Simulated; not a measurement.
**Run report: Si₅₀H₅₂, geometry relaxation (part 1 of 4)**

Si₅₀H₅₂ (Si50H52 off sphere), computed with RKS PBE-D4/def2-SVP.

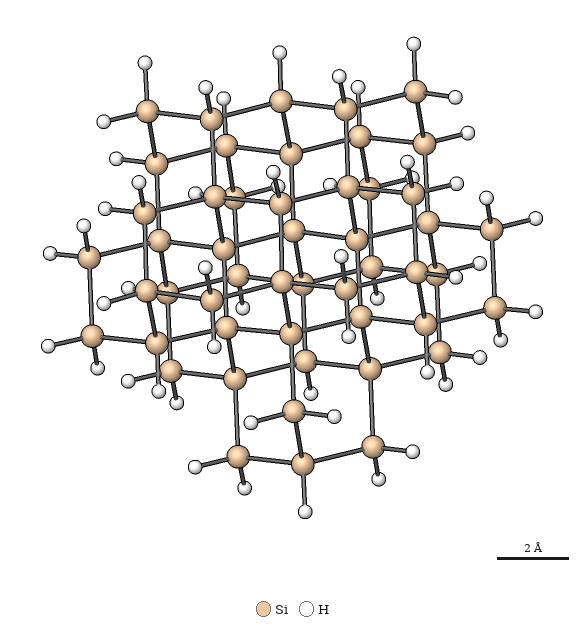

Figure 1. The starting structure (ball-and-stick view, seen at a tilt). Bond lengths as drawn: H–Si 1.40 to 1.48 Å and Si–Si 2.29 to 2.39 Å.

## Summary

| quantity | value |
| --- | --- |
| outcome | converged |
| total energy | −394434.3806 eV |
| mean-field energy | −394423.9113 eV |
| dispersion energy | −10.4693 eV |
| HOMO | −5.82 eV |
| LUMO | −2.62 eV |
| largest force (length of the vector) at the end | 0.042 eV/Å |
| dipole moment | 0.07 D |
| hardware | 11 CPU threads and a GPU, shared host |
| wall time | 60 s (CPU time 3.5 min) |
| peak memory | 2.1 GiB |

## Input
```yaml
crystal:
  periodic: [false, false, false]
  atoms:
    - {symbol: Si, position_ang: [-4.454100, -3.674900, 0.098100]}
    - {symbol: Si, position_ang: [-4.478800, -0.958100, -2.615600]}
    - {symbol: Si, position_ang: [-4.467300, -0.963000, 2.814100]}
    - {symbol: Si, position_ang: [-4.454900, 1.744200, 0.101400]}
    - {symbol: Si, position_ang: [-1.754800, -3.689700, -2.629600]}
    - {symbol: Si, position_ang: [-1.734800, -3.686600, 2.804300]}
    - {symbol: Si, position_ang: [0.960000, -3.691100, 0.093300]}
    - {symbol: Si, position_ang: [-1.747900, -0.952300, -5.322700]}
    - {symbol: Si, position_ang: [-1.784400, 1.715400, -2.624900]}
    - {symbol: Si, position_ang: [0.965400, -0.968500, -2.619100]}
    - {symbol: Si, position_ang: [1.003500, 1.727100, -5.343500]}
    - {symbol: Si, position_ang: [-1.713100, -0.962000, 0.103100]}
    - {symbol: Si, position_ang: [-1.751500, 1.719100, 2.811200]}
    - {symbol: Si, position_ang: [0.973400, -0.990100, 2.798400]}
    - {symbol: Si, position_ang: [0.970600, 1.729600, 0.091700]}
    - {symbol: Si, position_ang: [-1.742300, -0.971200, 5.516600]}
    - {symbol: Si, position_ang: [0.980600, 1.757100, 5.529000]}
    - {symbol: Si, position_ang: [0.959400, 4.470300, -2.629800]}
    - {symbol: Si, position_ang: [-1.730600, 4.443200, 0.106900]}
    - {symbol: Si, position_ang: [0.971400, 4.440500, 2.804000]}
    - {symbol: Si, position_ang: [3.688000, -3.683100, -2.637100]}
    - {symbol: Si, position_ang: [3.670600, 1.746800, -2.629300]}
    - {symbol: Si, position_ang: [3.690800, -0.960300, 0.068400]}
    - {symbol: Si, position_ang: [3.691000, 1.762100, 2.804200]}
    - {symbol: Si, position_ang: [3.675100, 4.470600, 0.097000]}
    - {symbol: Si, position_ang: [-3.088100, -5.050200, -1.286800]}
    - {symbol: Si, position_ang: [-3.103200, -2.336200, -3.968400]}
    - {symbol: Si, position_ang: [-3.098600, -2.353900, 1.433000]}
    - {symbol: Si, position_ang: [-3.088300, 0.396200, -1.274200]}
    - {symbol: Si, position_ang: [-5.817000, 0.392700, 1.458000]}
    - {symbol: Si, position_ang: [-3.088400, 0.389900, 4.165000]}
    - {symbol: Si, position_ang: [-3.105400, 3.117400, 1.417200]}
    - {symbol: Si, position_ang: [-0.388100, -2.329000, -1.286000]}
    - {symbol: Si, position_ang: [2.334500, -5.054700, -1.251600]}
    - {symbol: Si, position_ang: [2.327600, -2.319400, -3.961800]}
    - {symbol: Si, position_ang: [-0.380300, -5.058100, 1.428200]}
    - {symbol: Si, position_ang: [-0.359700, -2.331100, 4.156100]}
    - {symbol: Si, position_ang: [2.331600, -2.332300, 1.463700]}
    - {symbol: Si, position_ang: [-0.385500, 0.386200, -3.990800]}
    - {symbol: Si, position_ang: [-0.379000, 3.086000, -1.254600]}
    - {symbol: Si, position_ang: [2.352300, 0.363200, -1.301600]}
    - {symbol: Si, position_ang: [2.338700, 3.139700, -3.995100]}
    - {symbol: Si, position_ang: [-0.404800, 0.394900, 1.438300]}
    - {symbol: Si, position_ang: [-0.393600, 3.096300, 4.174400]}
    - {symbol: Si, position_ang: [2.323400, 0.390200, 4.163800]}
    - {symbol: Si, position_ang: [2.316800, 3.096700, 1.436700]}
    - {symbol: Si, position_ang: [-0.385900, 5.800200, 1.434500]}
    - {symbol: Si, position_ang: [5.066800, -2.330300, -1.265400]}
    - {symbol: Si, position_ang: [5.052600, 3.095200, -1.268000]}
    - {symbol: Si, position_ang: [5.051400, 0.390300, 1.433500]}
    - {symbol: H, position_ang: [-5.283900, -2.858900, -0.759800]}
    - {symbol: H, position_ang: [-5.309900, -4.530200, 0.954700]}
    - {symbol: H, position_ang: [-5.314100, -1.806500, -1.817200]}
    - {symbol: H, position_ang: [-5.296500, -0.121100, -3.463000]}
    - {symbol: H, position_ang: [-5.305900, -1.805400, 3.656300]}
    - {symbol: H, position_ang: [-5.286500, 2.610500, -0.740800]}
    - {symbol: H, position_ang: [-0.915500, -4.526300, -3.460600]}
    - {symbol: H, position_ang: [-2.579300, -4.524800, 3.648400]}
    - {symbol: H, position_ang: [-2.606000, -0.122100, -6.183600]}
    - {symbol: H, position_ang: [-0.924200, -1.799300, -6.155200]}
    - {symbol: H, position_ang: [-2.573500, 2.583400, -3.473500]}
    - {symbol: H, position_ang: [0.177600, 2.594100, -6.192100]}
    - {symbol: H, position_ang: [1.797200, 0.907900, -6.198300]}
    - {symbol: H, position_ang: [-2.578400, -1.815800, 6.379700]}
    - {symbol: H, position_ang: [-0.892200, -0.175200, 6.362000]}
    - {symbol: H, position_ang: [0.110300, 0.923300, 6.363900]}
    - {symbol: H, position_ang: [1.817100, 2.565000, 6.388800]}
    - {symbol: H, position_ang: [0.164900, 5.280500, -3.453900]}
    - {symbol: H, position_ang: [1.798800, 5.296100, -1.804100]}
    - {symbol: H, position_ang: [-2.552900, 5.281900, -0.748400]}
    - {symbol: H, position_ang: [1.816400, 5.286700, 3.642200]}
    - {symbol: H, position_ang: [4.515900, -4.526400, -3.477000]}
    - {symbol: H, position_ang: [4.517800, 0.903500, -3.464500]}
    - {symbol: H, position_ang: [4.525200, 2.576500, 3.657100]}
    - {symbol: H, position_ang: [2.845200, 5.294400, -0.754000]}
    - {symbol: H, position_ang: [4.516500, 5.277500, 0.938100]}
    - {symbol: H, position_ang: [-3.955800, -5.893300, -2.096300]}
    - {symbol: H, position_ang: [-2.258300, -5.888100, -0.457700]}
    - {symbol: H, position_ang: [-3.932400, -3.162700, -4.838400]}
    - {symbol: H, position_ang: [-6.642600, -0.461600, 0.596900]}
    - {symbol: H, position_ang: [-6.652700, 1.220500, 2.291100]}
    - {symbol: H, position_ang: [-3.962800, 1.250400, 4.994500]}
    - {symbol: H, position_ang: [-3.961800, 3.948000, 2.282800]}
    - {symbol: H, position_ang: [1.497200, -5.887200, -2.102600]}
    - {symbol: H, position_ang: [3.170300, -5.893300, -0.417200]}
    - {symbol: H, position_ang: [1.485300, -3.179700, -4.816100]}
    - {symbol: H, position_ang: [3.173300, -1.495800, -4.830200]}
    - {symbol: H, position_ang: [-1.213900, -5.908500, 0.598300]}
    - {symbol: H, position_ang: [0.451700, -5.902500, 2.288500]}
    - {symbol: H, position_ang: [0.450300, -3.153100, 4.989900]}
    - {symbol: H, position_ang: [3.157200, -3.161600, 2.251200]}
    - {symbol: H, position_ang: [3.213100, 3.928200, -4.828200]}
    - {symbol: H, position_ang: [-1.210300, 3.938100, 4.976900]}
    - {symbol: H, position_ang: [3.176000, -0.438300, 4.996800]}
    - {symbol: H, position_ang: [-1.227400, 6.661500, 2.274500]}
    - {symbol: H, position_ang: [0.457700, 6.657200, 0.603600]}
    - {symbol: H, position_ang: [5.861200, -3.170000, -0.440500]}
    - {symbol: H, position_ang: [5.897200, -1.490200, -2.090000]}
    - {symbol: H, position_ang: [5.884200, 2.268300, -0.439200]}
    - {symbol: H, position_ang: [5.892200, 3.965500, -2.106400]}
    - {symbol: H, position_ang: [5.873200, -0.453500, 2.280900]}
    - {symbol: H, position_ang: [5.871600, 1.225300, 0.609400]}
basis:
  gaussian: {orbitals: def2-SVP, fitting: {mean_field: def2-universal-jkfit}}
hamiltonian: {xc: pbe, dispersion: d4}
scf: {lower_state_search: "off"}
output: {orbitals: {seedname: orbitals}}
relax: {f_tol: 0.03, max_steps: 70}
```

Launch command:
```bash
dft run in.yaml --threads 11 --pin off --events-out ev --progress --plain --max-ram 174080MiB --backend cuda --devices 0, --max-vram 75GiB
```

## Log
```
Functional definition: PBE
  name "PBE"
  cite "Perdew, Burke & Ernzerhof, Phys. Rev. Lett. 77, 3865 (1996) doi:10.1103/PhysRevLett.77.3865"
  parent pbe
  parameter kappa = 0.804
  parameter beta = 0.06672455060314922
  exchange = pbe_x(kappa = kappa, mu = beta*pi^2/3)
  correlation = pbe_c(beta = beta)
these checks for a lower state are left out or cut short: stability, starts, cluster_reference, orbital_swaps, neighbouring_geometries, increment
7336 factors; integrals over basis functions are off by at most 2.9e-1 eV
mean field evaluation 1: about -394409.2675 eV, gradient 5.0e1 eV
mean field evaluation 2: about -394408.4227 eV, gradient 6.1e1 eV
mean field evaluation 4: about -394420.2093 eV, gradient 8.7e0 eV
mean field evaluation 8: about -394420.5147 eV, gradient 1.8e0 eV
mean field evaluation 16: about -394420.5276 eV, gradient 3.8e-3 eV
mean field -394420.52760099 eV, -14494.6870415006 hartree, gradient 2.9e-6 eV, S^2 0.000000; 0 other end points of the search recorded, 0 dependent functions left out
the calculation of the forces begins
reference -394420.52772216 eV, -14494.6870459536 hartree; 376, 376 occupied and 784, 784 virtual orbitals, 7336 factors
relax step   1: F+E_penalty+E_count = -394431.16463282 eV  Δ(F+E_penalty+E_count) = +0.000e0 eV  max|allowed force component| = 2.067e0 eV/Å  Δτ_max = 0.0000 Å  (23 SCF iters, accepted)
these checks for a lower state are left out or cut short: stability, starts, cluster_reference, orbital_swaps, neighbouring_geometries, increment
7336 factors; integrals over basis functions are off by at most 3.1e-1 eV
mean field evaluation 32: about -394423.1022 eV, gradient 2.7e-6 eV
mean field -394423.10223479 eV, -14494.7816575476 hartree, gradient 9.9e-6 eV, S^2 0.000000; 0 other end points of the search recorded, 0 dependent functions left out
the calculation of the forces begins
reference -394423.10235730 eV, -14494.7816620497 hartree; 376, 376 occupied and 784, 784 virtual orbitals, 7336 factors
relax step   2: F+E_penalty+E_count = -394433.63725873 eV  Δ(F+E_penalty+E_count) = -2.473e0 eV  max|allowed force component| = 7.258e-1 eV/Å  Δτ_max = 0.1959 Å  (22 SCF iters, accepted)
these checks for a lower state are left out or cut short: stability, starts, cluster_reference, orbital_swaps, neighbouring_geometries, increment
7336 factors; integrals over basis functions are off by at most 3.1e-1 eV
mean field -394423.74833475 eV, -14494.8054012831 hartree, gradient 3.4e-6 eV, S^2 0.000000; 0 other end points of the search recorded, 0 dependent functions left out
the calculation of the forces begins
reference -394423.74845828 eV, -14494.8054058227 hartree; 376, 376 occupied and 784, 784 virtual orbitals, 7336 factors
relax step   3: F+E_penalty+E_count = -394434.22401824 eV  Δ(F+E_penalty+E_count) = -5.868e-1 eV  max|allowed force component| = 3.033e-1 eV/Å  Δτ_max = 0.2000 Å  (21 SCF iters, accepted)
these checks for a lower state are left out or cut short: stability, starts, cluster_reference, orbital_swaps, neighbouring_geometries, increment
7336 factors; integrals over basis functions are off by at most 3.1e-1 eV
mean field -394423.88843911 eV, -14494.8105500234 hartree, gradient 2.3e-6 eV, S^2 0.000000; 0 other end points of the search recorded, 0 dependent functions left out
the calculation of the forces begins
reference -394423.88856323 eV, -14494.8105545847 hartree; 376, 376 occupied and 784, 784 virtual orbitals, 7336 factors
relax step   4: F+E_penalty+E_count = -394434.37407316 eV  Δ(F+E_penalty+E_count) = -1.501e-1 eV  max|allowed force component| = 4.333e-2 eV/Å  Δτ_max = 0.1498 Å  (22 SCF iters, accepted)
these checks for a lower state are left out or cut short: stability, starts, cluster_reference, orbital_swaps, neighbouring_geometries, increment
7336 factors; integrals over basis functions are off by at most 3.1e-1 eV
mean field -394423.91116777 eV, -14494.8113852863 hartree, gradient 3.2e-6 eV, S^2 0.000000; 0 other end points of the search recorded, 0 dependent functions left out
the calculation of the forces begins
reference -394423.91129208 eV, -14494.8113898546 hartree; 376, 376 occupied and 784, 784 virtual orbitals, 7336 factors
relax step   5: F+E_penalty+E_count = -394434.38045495 eV  Δ(F+E_penalty+E_count) = -6.382e-3 eV  max|allowed force component| = 2.955e-2 eV/Å  Δτ_max = 0.0428 Å  (22 SCF iters, accepted)
```

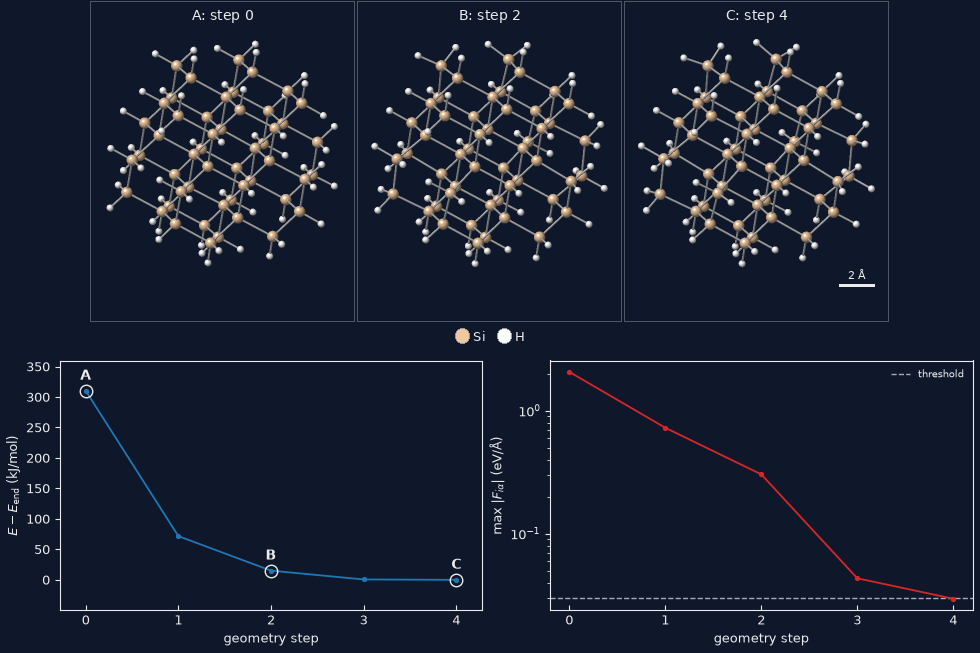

Figure 2. Frames of the relaxation (ball-and-stick view, seen at a tilt) above the curves, on which the letters mark them (the first geometry is step 0 here and step 1 in the log).

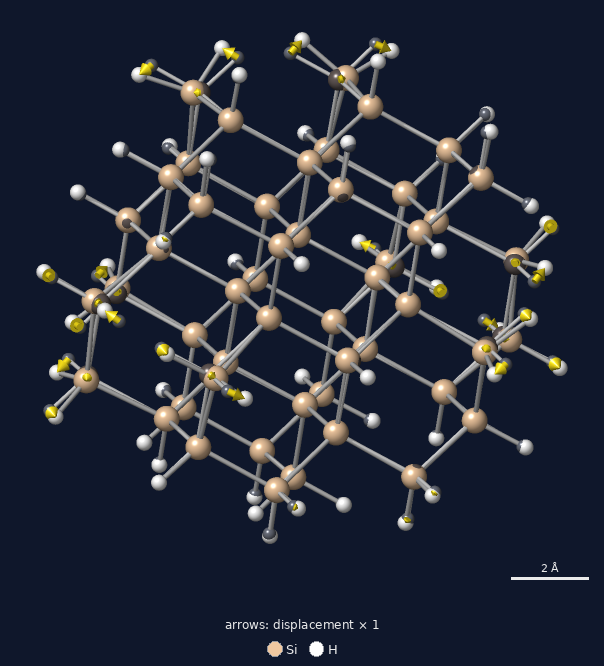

Figure 3. Start (faint) and end (solid) with the displacements as yellow arrows, at true length (ball-and-stick view, seen at a tilt). The two geometries are laid on each other by the best rigid fit. The largest moves after the best rigid fit, 0.49 Å, are those of H51, H68 and H99. Largest moves by element: H 0.49 Å, Si 0.21 Å. Among the contacts that change: Si18–H68 1.402 → 1.511 Å, Si38–H91 1.410 → 1.513 Å, Si37–H90 1.424 → 1.512 Å, Si11–H63 1.425 → 1.509 Å. Among the angles that change: Si9–Si40–Si18 109.5° → 105.1°, Si1–Si28–Si6 110.7° → 106.3°, Si2–Si29–Si9 109.3° → 105.2°. Over 4 geometry steps the energy falls by 310.3 kJ/mol. The largest force component goes from 2.1 to 0.03 eV/Å. (Atoms are counted from 1 in the order of the input.)

```
Total energy: -394434.38057926 eV, -14495.1961290620 hartree
Atom 0 at    -4.437509    -3.828802     0.229751 Å, force    -0.028801     0.024041    -0.018522 eV/Å
Atom 1 at    -4.446403    -0.827875    -2.766978 Å, force    -0.021885    -0.016411     0.016231 eV/Å
Atom 2 at    -4.455807    -0.989323     2.790692 Å, force    -0.003620    -0.001052     0.001920 eV/Å
Atom 3 at    -4.459999     1.742311     0.106118 Å, force    -0.001537     0.001649    -0.003807 eV/Å
Atom 4 at    -1.771645    -3.666108    -2.629817 Å, force    -0.004576     0.006458    -0.006055 eV/Å
Atom 5 at    -1.714972    -3.703717     2.830319 Å, force     0.010160     0.009921     0.010902 eV/Å
Atom 6 at     0.965142    -3.693391     0.099882 Å, force     0.003533    -0.000392     0.005631 eV/Å
Atom 7 at    -1.713672    -0.972920    -5.360976 Å, force    -0.004304    -0.005624     0.001034 eV/Å
Atom 8 at    -1.734098     1.736016    -2.603145 Å, force     0.002754    -0.000268     0.006814 eV/Å
Atom 9 at     0.968371    -0.968074    -2.605594 Å, force     0.004124    -0.005089    -0.002982 eV/Å
Atom 10 at     0.977613     1.713611    -5.360877 Å, force     0.005294     0.004239     0.001031 eV/Å
Atom 11 at    -1.750980    -0.980333     0.091220 Å, force     0.000928    -0.006051    -0.006431 eV/Å
Atom 12 at    -1.728549     1.730342     2.821302 Å, force     0.001184    -0.001536    -0.001896 eV/Å
Atom 13 at     0.958428    -0.958176     2.825608 Å, force    -0.003706     0.005488    -0.002271 eV/Å
Atom 14 at     0.981830     1.750536     0.091579 Å, force     0.004424    -0.001712    -0.006299 eV/Å
Atom 15 at    -1.893828    -1.101340     5.539164 Å, force     0.018187     0.021086     0.024013 eV/Å
Atom 16 at     1.097761     1.891551     5.539715 Å, force    -0.020345    -0.020187     0.025113 eV/Å
Atom 17 at     0.828978     4.445961    -2.769256 Å, force     0.013465     0.020792     0.012157 eV/Å
Atom 18 at    -1.738656     4.461452     0.106088 Å, force    -0.002343     0.002512    -0.004065 eV/Å
Atom 19 at     0.992434     4.456866     2.790350 Å, force     0.000880     0.003435     0.001470 eV/Å
Atom 20 at     3.683699    -3.683661    -2.648500 Å, force    -0.000698     0.002547    -0.000867 eV/Å
Atom 21 at     3.668253     1.769497    -2.628328 Å, force    -0.006050     0.005074    -0.007257 eV/Å
Atom 22 at     3.694118    -0.966269     0.100900 Å, force    -0.000473    -0.002359     0.006569 eV/Å
Atom 23 at     3.704452     1.714824     2.831528 Å, force    -0.007752    -0.011781     0.010318 eV/Å
Atom 24 at     3.828092     4.436320     0.227219 Å, force    -0.021578     0.029545    -0.018151 eV/Å
Atom 25 at    -3.250947    -5.035845    -1.412395 Å, force     0.018543    -0.029226     0.009805 eV/Å
Atom 26 at    -3.104339    -2.307081    -4.016174 Å, force     0.010076     0.008312    -0.012835 eV/Å
Atom 27 at    -3.075034    -2.356909     1.459532 Å, force     0.004795    -0.003154     0.008106 eV/Å
Atom 28 at    -3.108113     0.383507    -1.258593 Å, force     0.000431     0.006952    -0.004890 eV/Å
Atom 29 at    -5.827193     0.349358     1.422603 Å, force     0.001729    -0.005861    -0.004109 eV/Å
Atom 30 at    -3.108556     0.373876     4.163217 Å, force    -0.006510    -0.003450    -0.001877 eV/Å
Atom 31 at    -3.090749     3.093238     1.467834 Å, force     0.000363     0.000102     0.008219 eV/Å
Atom 32 at    -0.394884    -2.338890    -1.257558 Å, force    -0.004211     0.004711     0.002327 eV/Å
Atom 33 at     2.324995    -5.032267    -1.276172 Å, force     0.004733    -0.001474    -0.000074 eV/Å
Atom 34 at     2.313961    -2.314606    -3.985407 Å, force    -0.001151     0.000311    -0.000897 eV/Å
Atom 35 at    -0.246716    -5.056044     1.585972 Å, force    -0.018599    -0.024207    -0.015068 eV/Å
Atom 36 at    -0.391267    -2.317064     4.194569 Å, force    -0.009892    -0.012877    -0.001875 eV/Å
Atom 37 at     2.312586    -2.313273     1.448403 Å, force     0.001606    -0.001829    -0.002884 eV/Å
Atom 38 at    -0.383174     0.385383    -3.975588 Å, force    -0.001808     0.000627    -0.002225 eV/Å
Atom 39 at    -0.380498     3.108836    -1.258295 Å, force    -0.007781    -0.001132    -0.005539 eV/Å
Atom 40 at     2.339754     0.393649    -1.256763 Å, force    -0.003690     0.004245     0.002699 eV/Å
Atom 41 at     2.311389     3.103940    -4.015149 Å, force    -0.008038    -0.009463    -0.010866 eV/Å
Atom 42 at    -0.385421     0.385785     1.442199 Å, force    -0.001773     0.002830     0.009320 eV/Å
Atom 43 at    -0.372180     3.110983     4.162554 Å, force     0.003083     0.005791    -0.001473 eV/Å
Atom 44 at     2.316907     0.391579     4.195343 Å, force     0.011661     0.010244    -0.004572 eV/Å
Atom 45 at     2.358519     3.074277     1.459662 Å, force     0.002116    -0.004538     0.009077 eV/Å
Atom 46 at    -0.345186     5.828921     1.421794 Å, force     0.005831    -0.001911    -0.004146 eV/Å
Atom 47 at     5.032701    -2.325851    -1.275479 Å, force     0.002202    -0.007009    -0.000138 eV/Å
Atom 48 at     5.038830     3.246463    -1.409469 Å, force     0.028289    -0.018081     0.010079 eV/Å
Atom 49 at     5.056046     0.243575     1.589596 Å, force     0.022845     0.017334    -0.014121 eV/Å
Atom 50 at    -5.561466    -3.072361    -0.430021 Å, force     0.003285    -0.003587     0.007561 eV/Å
Atom 51 at    -5.057888    -4.797259     1.208188 Å, force     0.012588    -0.007497     0.005525 eV/Å
Atom 52 at    -5.569899    -1.550247    -2.070155 Å, force     0.006891     0.000901    -0.002074 eV/Å
Atom 53 at    -5.065326     0.173561    -3.713680 Å, force     0.010214     0.003822    -0.001629 eV/Å
Atom 54 at    -5.309540    -1.876115     3.669583 Å, force     0.000098     0.000302     0.002061 eV/Å
Atom 55 at    -5.309142     2.622258    -0.783793 Å, force     0.001405     0.000496     0.000512 eV/Å
Atom 56 at    -0.895285    -4.532363    -3.506241 Å, force    -0.005405     0.000009    -0.001884 eV/Å
Atom 57 at    -2.620243    -4.549183     3.698370 Å, force    -0.000204    -0.000004     0.000149 eV/Å
Atom 58 at    -2.545010    -0.087590    -6.257658 Å, force     0.004557     0.001099    -0.002309 eV/Å
Atom 59 at    -0.826734    -1.829080    -6.230886 Å, force     0.004439     0.001681     0.001000 eV/Å
```

Hardware used: one NVIDIA H100 GPU, with 11 threads of AMD EPYC 7R13. The machine was shared with other jobs. The program was a development build.
